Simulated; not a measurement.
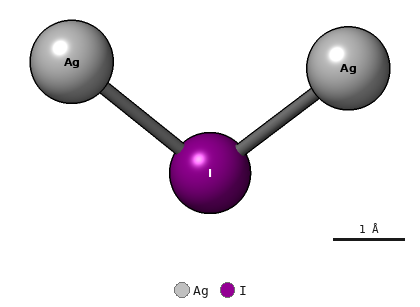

**Figure 1.** The structure (ball-and-stick view, seen at a tilt). Sticks mark near contacts. Bond lengths as drawn: Ag–I 2.63 Å.

## Single-point calculation, with input and output: Ag$_{2}$I (charge +1)

System: Ag$_{2}$I, charge +1.
Method: UKS PBE-D4/def2-TZVP.

The geometry comes from this level: PBE-D4/def2-TZVP.

### Log
```
Functional definition: PBE
  name "PBE"
  cite "Perdew, Burke & Ernzerhof, Phys. Rev. Lett. 77, 3865 (1996) doi:10.1103/PhysRevLett.77.3865"
  parent pbe
  parameter kappa = 0.804
  parameter beta = 0.06672455060314922
  exchange = pbe_x(kappa = kappa, mu = beta*pi^2/3)
  correlation = pbe_c(beta = beta)
these checks for a lower state are left out or cut short: starts
1073 factors; their error is unknown
mean field evaluation 1: about -16096.0474 eV, gradient 4.6e0 eV
mean field evaluation 2: about -16096.1769 eV, gradient 1.7e-1 eV
mean field evaluation 4: about -16096.1703 eV, gradient 4.9e-4 eV
mean field evaluation 8: about -16096.1703 eV, gradient 2.6e-5 eV
mean field -16096.17029715 eV, -591.5233480442 hartree, gradient 2.6e-5 eV, S^2 0.000000; 0 other end points of the search recorded, 0 dependent functions left out
reference -16096.17034331 eV, -591.5233497404 hartree; 31, 31 occupied and 99, 99 virtual orbitals, 1073 factors
Total energy: -16096.29149092 eV, -591.5278018331 hartree
Checks for a lower state left out: starts
```

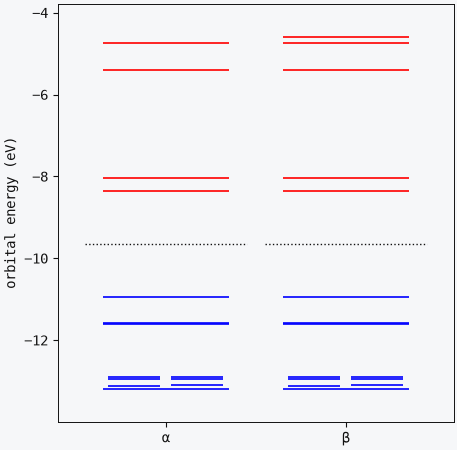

**Figure 2.** Orbital energies near the frontier for α and β spins; the dotted line parts filled from empty levels, and levels within 0.02 eV of each other stand side by side. α: highest filled −10.96 eV, lowest empty −8.36 eV, 2.60 eV apart; β: highest filled −10.96 eV, lowest empty −8.36 eV, 2.60 eV apart.

This output came from the following input.

### The input
```yaml
crystal:
  periodic: [false, false, false]
  atoms:
    - {symbol: Ag, position_ang: [1.403115, -1.464983, 0.212393]}
    - {symbol: Ag, position_ang: [-0.381124, 1.921733, -0.569780]}
    - {symbol: I, position_ang: [-1.022001, -0.456750, 0.357378]}
basis:
  gaussian: {orbitals: def2-TZVP, initial_orbitals: start.molden}
total_charge: 1
magnetization: {spin_polarized: true, initial_magnetization: 0}
hamiltonian: {xc: pbe, dispersion: d4}
scf: {omitted_lower_state_checks: [starts]}
output: {orbitals: {seedname: orbitals}}
```

Launched with:
```bash
dft run in.yaml --threads 4 --pin off --events-out ev --progress --plain --max-ram 3916MiB
```

### Key numbers

```csv
quantity,value
outcome,converged
total energy,−16096.2915 eV
mean-field energy,−16096.1703 eV
dispersion energy,−0.1211 eV
SCF solution under orbital rotations,stable
HOMO,−10.96 eV
LUMO,−8.36 eV
hardware,"4 threads of Intel Xeon, 15 GiB of memory available, shared host"
wall time,1.2 s (CPU time 4.3 s)
peak memory,0.3 GiB
```
